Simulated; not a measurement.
# ε₂ of BeS by PBE, LDA and r²SCAN

BeS, cubic, space group F4̄3m (No. 216), a = 4.850 Å. The same cell was run with PBE, LDA and r²SCAN on 10 × 10 × 10 k-points, for independent particles. The plot shows ε₂.

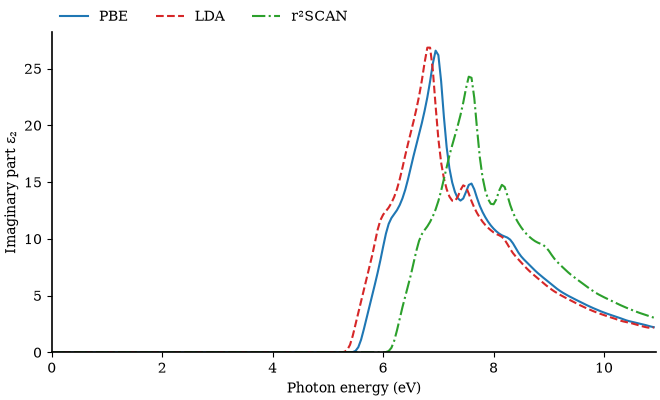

```
functional  smallest vertical gap (eV)    ε∞
       PBE                        5.65  5.72
       LDA                        5.52  5.91
    r²SCAN                        6.23  5.22
```

r²SCAN opens the widest vertical gap, 6.23 eV, 0.71 eV more than LDA, and has the lowest ε∞. Moved up by 0.75 eV, the curve of LDA stays within 10 % of the tallest peak from that of r²SCAN. Small bumps can be left over from the k-mesh. The attraction between electron and hole is left out; it would move strength to lower energies. Local fields are left out. With PBE the smallest gap of all, 3.11 eV on the mesh, is indirect; the weak absorption that sets in there needs phonons and is missing here. All of these functionals as a rule give too small a gap.

Unless a measurement is named, the values are calculated.

What the underlying runs cost (SCF and optical response, BeS, 2 atoms, k-mesh 8×8×8, dense mesh 10×10×10), all on 4 threads of Intel Xeon Platinum 8488C (Sapphire Rapids), shared host:

| level | cutoff | wall time |
| --- | --- | --- |
| PBE | 420 eV | 2.4 s |
| LDA | 420 eV | 2.4 s |
| r2SCAN | 500 eV | 3.9 s |
